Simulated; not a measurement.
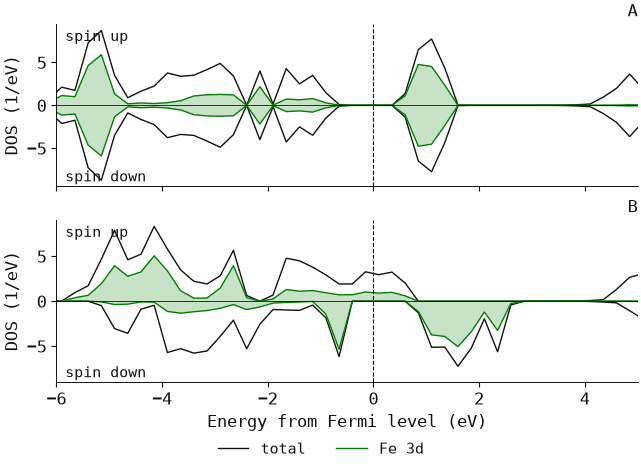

Spin-resolved densities of states of KFeS₂, space group C2/c (No. 15), 8 atoms in the cell, a database entry, rescaled, in two magnetic states on the same cell (spin down negative; each from its own Fermi level). Method: DFT with r2SCAN, PAW plane waves, spin-polarised, 3×3×4 k mesh, cold smearing of 0.026 eV.

> Which panel is which state: ferromagnetic and antiferromagnetic?

A is antiferromagnetic (net moment 0.0 μB, local moments 7.3 μB in all, gap 1.21 eV); B is ferromagnetic (net moment 6.0 μB, local moments 6.4 μB in all, half-metal). Unequal spin channels mark a net moment; equal ones mean that moments cancel or are absent.

> Which of these states is lowest in energy?

The antiferromagnetic one; the ferromagnetic state lies 138 meV an atom higher. Other orders weren't compared here.

Run times: of two timed runs behind this (inputs of 8 atoms), the shorter took 2.6 min of wall time and the longer 5.5 min, on one thread (processor not recorded). The program was a development build.
